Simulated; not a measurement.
**SiH₂O (triplet): PBE, BLYP, r2SCAN, B97M-V, PBE0, B3LYP over vertical spin and charge gaps, def2-QZVPP**

How well do these functionals follow the top wave-function level for SiH₂O (triplet) over vertical spin and charge gaps?

Method: def2-QZVPP, all electrons in the functionals; program: unnamed code, Gaussian basis.

To be run: PBE, BLYP, r2SCAN, B97M-V, PBE0, B3LYP, at charge 0, triplet; charge 0, singlet; charge 0, quintet; charge 1, doublet; charge 1, quartet.

2 further runs of the same task are left out: 2 set aside as unsound or not needed.

## Step 1: What is computed

The geometry is a PBE0/def2-TZVP stationary point (not a proven minimum).

4 atoms, charge 0, spin multiplicity 3.

Atoms are counted from 1 here; the program's logs count them from 0.

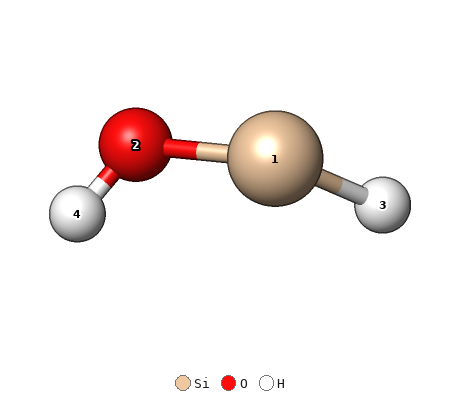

The geometry (silicon light orange, oxygen red, hydrogen white); atoms are numbered from 1 in the order of the file.

No dispersion term is added; B97M-V holds VV10 nonlocal correlation. B3LYP takes the VWN-RPA correlation.

The geometry shown and the zero of energy belong to the point charge 0, triplet. The yardstick, UCCSD(T), and other wave-function levels (R restricted, U unrestricted, valence and pair active spaces) come from earlier runs.

## Step 2: PBE, charge 0, triplet

File in.yaml:

```yaml
crystal:
  periodic: [false, false, false]
  atoms:
    - {symbol: Si, position_ang: [0.025157, -0.096377, 0.597723]}
    - {symbol: O, position_ang: [-0.094714, 0.094069, -1.040960]}
    - {symbol: H, position_ang: [0.079727, 1.161161, 1.408550]}
    - {symbol: H, position_ang: [0.722716, 0.031127, -1.540129]}
basis:
  gaussian: {orbitals: "def2-QZVPP.json"}
magnetization: {spin_polarized: true, initial_magnetization: 2}
hamiltonian: {xc: {name: PBE}}
output: {orbitals: {seedname: orbitals}}
```

Command:

```sh
> dft run in.yaml --threads 1 --pin off --events-out ev --progress --plain --max-ram 2393MiB
```

The log of the run, cut to the lines that bear on the results:

```text
Functional definition: PBE
  name "PBE"
  cite "Perdew, Burke & Ernzerhof, Phys. Rev. Lett. 77, 3865 (1996) doi:10.1103/PhysRevLett.77.3865"
  parent pbe
[...]
663 factors; their error is unknown
[...]
mean field -9950.61202146 eV, -365.6782470217 hartree, gradient 5.2e-5 eV, S^2 2.002375; 0 other end points of the search recorded, 0 dependent functions left out
reference -9950.61206357 eV, -365.6782485690 hartree; 13, 11 occupied and 174, 176 virtual orbitals, 663 factors
Total energy: -9950.61206357 eV, -365.6782485690 hartree
```

It took 3.5 s on 1 thread of Arm Neoverse V2, shared host.

From the report: ⟨S²⟩ of the determinant 2.002 (pure triplet: 2.00).

## Step 3: PBE, charge 0, singlet

in.yaml, as its differences from that of step 2:

```diff
@@ -9,3 +9,3 @@
   gaussian: {orbitals: "def2-QZVPP.json"}
-magnetization: {spin_polarized: true, initial_magnetization: 2}
+magnetization: {spin_polarized: true, initial_magnetization: 0}
 hamiltonian: {xc: {name: PBE}}
```

The command is unchanged.

The log of the run, cut to the lines that bear on the results:

```text
Functional definition: PBE
  name "PBE"
  cite "Perdew, Burke & Ernzerhof, Phys. Rev. Lett. 77, 3865 (1996) doi:10.1103/PhysRevLett.77.3865"
  parent pbe
[...]
663 factors; their error is unknown
[...]
mean field -9951.40254141 eV, -365.7072980939 hartree, gradient 1.2e-5 eV, S^2 0.096617; 6 other end points of the search recorded, 0 dependent functions left out
reference -9951.40257923 eV, -365.7072994837 hartree; 12, 12 occupied and 175, 175 virtual orbitals, 663 factors
Total energy: -9951.40257923 eV, -365.7072994837 hartree
```

Wall time 14 s (1 thread of Arm Neoverse V2, shared host); peak memory 0.34 GiB.

From the report: ⟨S²⟩ of the determinant 0.097 (pure singlet: 0.00).

From charge 0, triplet: -0.791 eV.

## Step 4: PBE, charge 0, quintet

in.yaml, as its differences from that of step 3:

```diff
@@ -9,3 +9,3 @@
   gaussian: {orbitals: "def2-QZVPP.json"}
-magnetization: {spin_polarized: true, initial_magnetization: 0}
+magnetization: {spin_polarized: true, initial_magnetization: 4}
 hamiltonian: {xc: {name: PBE}}
```

Same command.

The log of the run, cut to the lines that bear on the results:

```text
Functional definition: PBE
  name "PBE"
  cite "Perdew, Burke & Ernzerhof, Phys. Rev. Lett. 77, 3865 (1996) doi:10.1103/PhysRevLett.77.3865"
  parent pbe
[...]
663 factors; their error is unknown
[...]
mean field -9943.28852900 eV, -365.4091136376 hartree, gradient 3.1e-5 eV, S^2 6.002466; 3 other end points of the search recorded, 0 dependent functions left out
reference -9943.28857199 eV, -365.4091152177 hartree; 14, 10 occupied and 173, 177 virtual orbitals, 663 factors
Total energy: -9943.28857199 eV, -365.4091152177 hartree
```

Run time: 6 s. Hardware: 1 thread of Arm Neoverse V2, shared host.

From the report: ⟨S²⟩ of the determinant 6.002 (pure quintet: 6.00).

From charge 0, triplet: +7.323 eV.

## Step 5: PBE, charge 1, doublet

in.yaml, as its differences from that of step 4:

```diff
@@ -9,3 +9,4 @@
   gaussian: {orbitals: "def2-QZVPP.json"}
-magnetization: {spin_polarized: true, initial_magnetization: 4}
+total_charge: 1
+magnetization: {spin_polarized: true, initial_magnetization: 1}
 hamiltonian: {xc: {name: PBE}}
```

Launched as before.

The log of the run, cut to the lines that bear on the results:

```text
Functional definition: PBE
  name "PBE"
  cite "Perdew, Burke & Ernzerhof, Phys. Rev. Lett. 77, 3865 (1996) doi:10.1103/PhysRevLett.77.3865"
  parent pbe
[...]
663 factors; their error is unknown
[...]
mean field -9943.15176287 eV, -365.4040875751 hartree, gradient 2.3e-5 eV, S^2 0.753486; 0 other end points of the search recorded, 0 dependent functions left out
reference -9943.15179874 eV, -365.4040888933 hartree; 12, 11 occupied and 175, 176 virtual orbitals, 663 factors
Total energy: -9943.15179874 eV, -365.4040888933 hartree
```

Wall time 3.5 s (1 thread of Arm Neoverse V2, shared host).

From the report: ⟨S²⟩ of the determinant 0.753 (pure doublet: 0.75).

From charge 0, triplet: +7.460 eV.

## Step 6: PBE, charge 1, quartet

in.yaml, as its differences from that of step 5:

```diff
@@ -10,3 +10,3 @@
 total_charge: 1
-magnetization: {spin_polarized: true, initial_magnetization: 1}
+magnetization: {spin_polarized: true, initial_magnetization: 3}
 hamiltonian: {xc: {name: PBE}}
```

Same command.

The log of the run, cut to the lines that bear on the results:

```text
Functional definition: PBE
  name "PBE"
  cite "Perdew, Burke & Ernzerhof, Phys. Rev. Lett. 77, 3865 (1996) doi:10.1103/PhysRevLett.77.3865"
  parent pbe
[...]
663 factors; their error is unknown
[...]
mean field -9938.11191734 eV, -365.2188766679 hartree, gradient 1.2e-5 eV, S^2 3.753995; 3 other end points of the search recorded, 0 dependent functions left out
reference -9938.11196096 eV, -365.2188782710 hartree; 13, 10 occupied and 174, 177 virtual orbitals, 663 factors
Total energy: -9938.11196096 eV, -365.2188782710 hartree
```

Wall time 6 s (1 thread of Arm Neoverse V2, shared host).

From the report: ⟨S²⟩ of the determinant 3.754 (pure quartet: 3.75).

From charge 0, triplet: +12.500 eV.

## Step 7: BLYP, charge 0, triplet

in.yaml, as its differences from that of step 6:

```diff
@@ -9,5 +9,3 @@
   gaussian: {orbitals: "def2-QZVPP.json"}
-total_charge: 1
-magnetization: {spin_polarized: true, initial_magnetization: 3}
-hamiltonian: {xc: {name: PBE}}
-output: {orbitals: {seedname: orbitals}}
+magnetization: {spin_polarized: true, initial_magnetization: 2}
+hamiltonian: {xc: {name: BLYP}}
```

Launched as before.

The log of the run, cut to the lines that bear on the results:

```text
Functional definition: BLYP
  name "BLYP"
  cite "Becke, Phys. Rev. A 38, 3098 (1988) doi:10.1103/PhysRevA.38.3098"
  cite "Lee, Yang & Parr, Phys. Rev. B 37, 785 (1988) doi:10.1103/PhysRevB.37.785"
[...]
663 factors; their error is unknown
[...]
mean field -9956.54350569 eV, -365.8962250464 hartree, gradient 5.8e-5 eV, S^2 2.002188; 0 other end points of the search recorded, 0 dependent functions left out
reference -9956.54378790 eV, -365.8962354174 hartree; 13, 11 occupied and 174, 176 virtual orbitals, 663 factors
Total energy: -9956.54378790 eV, -365.8962354174 hartree
```

Wall time 3.7 s (1 thread of Arm Neoverse V2, shared host).

From the report: ⟨S²⟩ of the determinant 2.002 (pure triplet: 2.00).

## Step 8: BLYP, charge 0, singlet

in.yaml, as its differences from that of step 7:

```diff
@@ -9,3 +9,3 @@
   gaussian: {orbitals: "def2-QZVPP.json"}
-magnetization: {spin_polarized: true, initial_magnetization: 2}
+magnetization: {spin_polarized: true, initial_magnetization: 0}
 hamiltonian: {xc: {name: BLYP}}
```

The command is unchanged.

The log of the run, cut to the lines that bear on the results:

```text
Functional definition: BLYP
  name "BLYP"
  cite "Becke, Phys. Rev. A 38, 3098 (1988) doi:10.1103/PhysRevA.38.3098"
  cite "Lee, Yang & Parr, Phys. Rev. B 37, 785 (1988) doi:10.1103/PhysRevB.37.785"
[...]
663 factors; their error is unknown
[...]
mean field -9957.54476739 eV, -365.9330207353 hartree, gradient 6.0e-6 eV, S^2 0.000000; 1 other end points of the search recorded, 0 dependent functions left out
reference -9957.54504428 eV, -365.9330309107 hartree; 12, 12 occupied and 175, 175 virtual orbitals, 663 factors
Total energy: -9957.54504428 eV, -365.9330309107 hartree
```

Run time: 8.5 s. Hardware: 1 thread of Arm Neoverse V2, shared host; peak memory 0.32 GiB.

From the report: ⟨S²⟩ of the determinant 0.000 (pure singlet: 0.00).

From charge 0, triplet: -1.001 eV.

## Step 9: BLYP, charge 0, quintet

in.yaml, as its differences from that of step 8:

```diff
@@ -9,3 +9,3 @@
   gaussian: {orbitals: "def2-QZVPP.json"}
-magnetization: {spin_polarized: true, initial_magnetization: 0}
+magnetization: {spin_polarized: true, initial_magnetization: 4}
 hamiltonian: {xc: {name: BLYP}}
```

The command is unchanged.

The log of the run, cut to the lines that bear on the results:

```text
Functional definition: BLYP
  name "BLYP"
  cite "Becke, Phys. Rev. A 38, 3098 (1988) doi:10.1103/PhysRevA.38.3098"
  cite "Lee, Yang & Parr, Phys. Rev. B 37, 785 (1988) doi:10.1103/PhysRevB.37.785"
[...]
663 factors; their error is unknown
[...]
mean field -9949.09194126 eV, -365.6223851045 hartree, gradient 3.3e-5 eV, S^2 6.003118; 3 other end points of the search recorded, 0 dependent functions left out
reference -9949.09221945 eV, -365.6223953279 hartree; 14, 10 occupied and 173, 177 virtual orbitals, 663 factors
Total energy: -9949.09221945 eV, -365.6223953279 hartree
```

Wall time 6 s (1 thread of Arm Neoverse V2, shared host).

From the report: ⟨S²⟩ of the determinant 6.003 (pure quintet: 6.00).

From charge 0, triplet: +7.452 eV.

## Step 10: BLYP, charge 1, doublet

in.yaml, as its differences from that of step 9:

```diff
@@ -9,3 +9,4 @@
   gaussian: {orbitals: "def2-QZVPP.json"}
-magnetization: {spin_polarized: true, initial_magnetization: 4}
+total_charge: 1
+magnetization: {spin_polarized: true, initial_magnetization: 1}
 hamiltonian: {xc: {name: BLYP}}
```

Same command.

The log of the run, cut to the lines that bear on the results:

```text
Functional definition: BLYP
  name "BLYP"
  cite "Becke, Phys. Rev. A 38, 3098 (1988) doi:10.1103/PhysRevA.38.3098"
  cite "Lee, Yang & Parr, Phys. Rev. B 37, 785 (1988) doi:10.1103/PhysRevB.37.785"
[...]
663 factors; their error is unknown
[...]
mean field -9949.33429105 eV, -365.6312912950 hartree, gradient 2.9e-5 eV, S^2 0.753408; 0 other end points of the search recorded, 0 dependent functions left out
reference -9949.33455590 eV, -365.6313010281 hartree; 12, 11 occupied and 175, 176 virtual orbitals, 663 factors
Total energy: -9949.33455590 eV, -365.6313010281 hartree
```

Wall time 4 s (1 thread of Arm Neoverse V2, shared host).

From the report: ⟨S²⟩ of the determinant 0.753 (pure doublet: 0.75).

From charge 0, triplet: +7.209 eV.

## Step 11: BLYP, charge 1, quartet

in.yaml, as its differences from that of step 10:

```diff
@@ -10,3 +10,3 @@
 total_charge: 1
-magnetization: {spin_polarized: true, initial_magnetization: 1}
+magnetization: {spin_polarized: true, initial_magnetization: 3}
 hamiltonian: {xc: {name: BLYP}}
```

The command is unchanged.

The log of the run, cut to the lines that bear on the results:

```text
Functional definition: BLYP
  name "BLYP"
  cite "Becke, Phys. Rev. A 38, 3098 (1988) doi:10.1103/PhysRevA.38.3098"
  cite "Lee, Yang & Parr, Phys. Rev. B 37, 785 (1988) doi:10.1103/PhysRevB.37.785"
[...]
663 factors; their error is unknown
[...]
mean field -9944.13150122 eV, -365.4400922952 hartree, gradient 8.1e-6 eV, S^2 3.754491; 3 other end points of the search recorded, 0 dependent functions left out
reference -9944.13177446 eV, -365.4401023369 hartree; 13, 10 occupied and 174, 177 virtual orbitals, 663 factors
Total energy: -9944.13177446 eV, -365.4401023369 hartree
```

It took 6 s on 1 thread of Arm Neoverse V2, shared host.

From the report: ⟨S²⟩ of the determinant 3.754 (pure quartet: 3.75).

From charge 0, triplet: +12.412 eV.

## Step 12: r2SCAN, charge 0, triplet

in.yaml, as its differences from that of step 11:

```diff
@@ -9,4 +9,3 @@
   gaussian: {orbitals: "def2-QZVPP.json"}
-total_charge: 1
-magnetization: {spin_polarized: true, initial_magnetization: 3}
-hamiltonian: {xc: {name: BLYP}}
+magnetization: {spin_polarized: true, initial_magnetization: 2}
+hamiltonian: {xc: {name: r2SCAN}}
```

Launched as before.

The log of the run, cut to the lines that bear on the results:

```text
Functional definition: r2SCAN
  name "r2SCAN"
  cite "Furness, Kaplan, Ning, Perdew & Sun, J. Phys. Chem. Lett. 11, 8208 (2020) doi:10.1021/acs.jpclett.0c02405"
  cite "Furness, Kaplan, Ning, Perdew & Sun, J. Phys. Chem. Lett. 11, 9248 (2020) doi:10.1021/acs.jpclett.0c03077"
  parent r2scan
[...]
663 factors; their error is unknown
[...]
mean field -9955.17737621 eV, -365.8460207143 hartree, gradient 7.1e-5 eV, S^2 2.004932; 0 other end points of the search recorded, 0 dependent functions left out
reference -9955.17739297 eV, -365.8460213299 hartree; 13, 11 occupied and 174, 176 virtual orbitals, 663 factors
Total energy: -9955.17739297 eV, -365.8460213299 hartree
```

It took 7.5 s on 1 thread of Arm Neoverse V2, shared host.

From the report: ⟨S²⟩ of the determinant 2.005 (pure triplet: 2.00).

## Step 13: r2SCAN, charge 0, singlet

in.yaml, as its differences from that of step 12:

```diff
@@ -9,3 +9,3 @@
   gaussian: {orbitals: "def2-QZVPP.json"}
-magnetization: {spin_polarized: true, initial_magnetization: 2}
+magnetization: {spin_polarized: true, initial_magnetization: 0}
 hamiltonian: {xc: {name: r2SCAN}}
```

The command is unchanged.

The log of the run, cut to the lines that bear on the results:

```text
Functional definition: r2SCAN
  name "r2SCAN"
  cite "Furness, Kaplan, Ning, Perdew & Sun, J. Phys. Chem. Lett. 11, 8208 (2020) doi:10.1021/acs.jpclett.0c02405"
  cite "Furness, Kaplan, Ning, Perdew & Sun, J. Phys. Chem. Lett. 11, 9248 (2020) doi:10.1021/acs.jpclett.0c03077"
  parent r2scan
[...]
663 factors; their error is unknown
[...]
mean field -9955.80272005 eV, -365.8690016762 hartree, gradient 2.0e-5 eV, S^2 0.378044; 3 other end points of the search recorded, 0 dependent functions left out
reference -9955.80273586 eV, -365.8690022573 hartree; 12, 12 occupied and 175, 175 virtual orbitals, 663 factors
Total energy: -9955.80273586 eV, -365.8690022573 hartree
```

Wall time 18 s (1 thread of Arm Neoverse V2, shared host); peak memory 0.34 GiB.

From the report: ⟨S²⟩ of the determinant 0.378 (pure singlet: 0.00).

From charge 0, triplet: -0.625 eV.

## Step 14: r2SCAN, charge 0, quintet

in.yaml, as its differences from that of step 13:

```diff
@@ -9,3 +9,3 @@
   gaussian: {orbitals: "def2-QZVPP.json"}
-magnetization: {spin_polarized: true, initial_magnetization: 0}
+magnetization: {spin_polarized: true, initial_magnetization: 4}
 hamiltonian: {xc: {name: r2SCAN}}
```

Same command.

The log of the run, cut to the lines that bear on the results:

```text
Functional definition: r2SCAN
  name "r2SCAN"
  cite "Furness, Kaplan, Ning, Perdew & Sun, J. Phys. Chem. Lett. 11, 8208 (2020) doi:10.1021/acs.jpclett.0c02405"
  cite "Furness, Kaplan, Ning, Perdew & Sun, J. Phys. Chem. Lett. 11, 9248 (2020) doi:10.1021/acs.jpclett.0c03077"
  parent r2scan
[...]
663 factors; their error is unknown
[...]
mean field -9947.81986095 eV, -365.5756370153 hartree, gradient 6.8e-6 eV, S^2 6.005532; 3 other end points of the search recorded, 0 dependent functions left out
reference -9947.81987732 eV, -365.5756376170 hartree; 14, 10 occupied and 173, 177 virtual orbitals, 663 factors
Total energy: -9947.81987732 eV, -365.5756376170 hartree
```

It took 14 s on 1 thread of Arm Neoverse V2, shared host.

From the report: ⟨S²⟩ of the determinant 6.006 (pure quintet: 6.00).

From charge 0, triplet: +7.358 eV.

## Step 15: r2SCAN, charge 1, doublet

in.yaml, as its differences from that of step 14:

```diff
@@ -9,3 +9,4 @@
   gaussian: {orbitals: "def2-QZVPP.json"}
-magnetization: {spin_polarized: true, initial_magnetization: 4}
+total_charge: 1
+magnetization: {spin_polarized: true, initial_magnetization: 1}
 hamiltonian: {xc: {name: r2SCAN}}
```

Launched as before.

The log of the run, cut to the lines that bear on the results:

```text
Functional definition: r2SCAN
  name "r2SCAN"
  cite "Furness, Kaplan, Ning, Perdew & Sun, J. Phys. Chem. Lett. 11, 8208 (2020) doi:10.1021/acs.jpclett.0c02405"
  cite "Furness, Kaplan, Ning, Perdew & Sun, J. Phys. Chem. Lett. 11, 9248 (2020) doi:10.1021/acs.jpclett.0c03077"
  parent r2scan
[...]
663 factors; their error is unknown
[...]
mean field -9947.56024409 eV, -365.5660962717 hartree, gradient 2.6e-5 eV, S^2 0.757462; 0 other end points of the search recorded, 0 dependent functions left out
reference -9947.56025633 eV, -365.5660967216 hartree; 12, 11 occupied and 175, 176 virtual orbitals, 663 factors
Total energy: -9947.56025633 eV, -365.5660967216 hartree
```

Wall time 8.5 s (1 thread of Arm Neoverse V2, shared host); peak memory 0.31 GiB.

From the report: ⟨S²⟩ of the determinant 0.757 (pure doublet: 0.75).

From charge 0, triplet: +7.617 eV.

## Step 16: r2SCAN, charge 1, quartet

in.yaml, as its differences from that of step 15:

```diff
@@ -10,3 +10,3 @@
 total_charge: 1
-magnetization: {spin_polarized: true, initial_magnetization: 1}
+magnetization: {spin_polarized: true, initial_magnetization: 3}
 hamiltonian: {xc: {name: r2SCAN}}
```

Same command.

The log of the run, cut to the lines that bear on the results:

```text
Functional definition: r2SCAN
  name "r2SCAN"
  cite "Furness, Kaplan, Ning, Perdew & Sun, J. Phys. Chem. Lett. 11, 8208 (2020) doi:10.1021/acs.jpclett.0c02405"
  cite "Furness, Kaplan, Ning, Perdew & Sun, J. Phys. Chem. Lett. 11, 9248 (2020) doi:10.1021/acs.jpclett.0c03077"
  parent r2scan
[...]
663 factors; their error is unknown
[...]
mean field -9942.70487701 eV, -365.3876648229 hartree, gradient 5.2e-5 eV, S^2 3.759138; 3 other end points of the search recorded, 0 dependent functions left out
reference -9942.70489309 eV, -365.3876654136 hartree; 13, 10 occupied and 174, 177 virtual orbitals, 663 factors
Total energy: -9942.70489309 eV, -365.3876654136 hartree
```

Wall time 14 s (1 thread of Arm Neoverse V2, shared host); peak memory 0.3 GiB.

From the report: ⟨S²⟩ of the determinant 3.759 (pure quartet: 3.75).

From charge 0, triplet: +12.472 eV.

## Step 17: B97M-V, charge 0, triplet

in.yaml, as its differences from that of step 16:

```diff
@@ -9,4 +9,3 @@
   gaussian: {orbitals: "def2-QZVPP.json"}
-total_charge: 1
-magnetization: {spin_polarized: true, initial_magnetization: 3}
-hamiltonian: {xc: {name: r2SCAN}}
+magnetization: {spin_polarized: true, initial_magnetization: 2}
+hamiltonian: {xc: {name: B97M-V}}
```

Launched as before.

The log of the run, cut to the lines that bear on the results:

```text
Functional definition: B97M-V
  name "B97M-V"
  cite "Mardirossian & Head-Gordon, J. Chem. Phys. 142, 074111 (2015) doi:10.1063/1.4907719"
  cite "Becke, J. Chem. Phys. 107, 8554 (1997) doi:10.1063/1.475007"
  cite "Vydrov & Van Voorhis, J. Chem. Phys. 133, 244103 (2010) doi:10.1063/1.3521275"
  # Of w^i u^j: cxij and so on, Table III.
[...]
  gx(w, u) = cx00 + cx01*u + cx02*u^2 + (cx10 + cx11*u)*w
[...]
  gos(w, u) = cos00 + cos01*u + cos03*u^3 + cos10*w + cos32*w^3*u^2
[...]
      + integral(e_c_pw_mod_opposite_spin*gos(b97_w_opposite, b97_u_opposite)) + vv10(b, c)
663 factors; their error is unknown
[...]
mean field -9953.97835838 eV, -365.8019576217 hartree, gradient 4.5e-5 eV, S^2 2.002879; 0 other end points of the search recorded, 0 dependent functions left out
reference -9953.97841880 eV, -365.8019598420 hartree; 13, 11 occupied and 174, 176 virtual orbitals, 663 factors
Total energy: -9953.97841880 eV, -365.8019598420 hartree
```

Wall time 14 s (1 thread of Arm Neoverse V2, shared host); peak memory 0.27 GiB.

From the report: ⟨S²⟩ of the determinant 2.003 (pure triplet: 2.00).

## Step 18: B97M-V, charge 0, singlet

in.yaml, as its differences from that of step 17:

```diff
@@ -9,3 +9,3 @@
   gaussian: {orbitals: "def2-QZVPP.json"}
-magnetization: {spin_polarized: true, initial_magnetization: 2}
+magnetization: {spin_polarized: true, initial_magnetization: 0}
 hamiltonian: {xc: {name: B97M-V}}
```

Same command.

The log of the run, cut to the lines that bear on the results:

```text
Functional definition: B97M-V
  name "B97M-V"
  cite "Mardirossian & Head-Gordon, J. Chem. Phys. 142, 074111 (2015) doi:10.1063/1.4907719"
  cite "Becke, J. Chem. Phys. 107, 8554 (1997) doi:10.1063/1.475007"
  cite "Vydrov & Van Voorhis, J. Chem. Phys. 133, 244103 (2010) doi:10.1063/1.3521275"
  # Of w^i u^j: cxij and so on, Table III.
[...]
  gx(w, u) = cx00 + cx01*u + cx02*u^2 + (cx10 + cx11*u)*w
[...]
  gos(w, u) = cos00 + cos01*u + cos03*u^3 + cos10*w + cos32*w^3*u^2
[...]
      + integral(e_c_pw_mod_opposite_spin*gos(b97_w_opposite, b97_u_opposite)) + vv10(b, c)
663 factors; their error is unknown
[...]
mean field -9954.96986923 eV, -365.8383949733 hartree, gradient 4.8e-6 eV, S^2 0.000000; 1 other end points of the search recorded, 0 dependent functions left out
reference -9954.96992189 eV, -365.8383969085 hartree; 12, 12 occupied and 175, 175 virtual orbitals, 663 factors
Total energy: -9954.96992189 eV, -365.8383969085 hartree
```

It took 32 s on 1 thread of Arm Neoverse V2, shared host; peak memory 0.42 GiB.

From the report: ⟨S²⟩ of the determinant 0.000 (pure singlet: 0.00).

From charge 0, triplet: -0.992 eV.

(Part 1 of 2 ends here.)
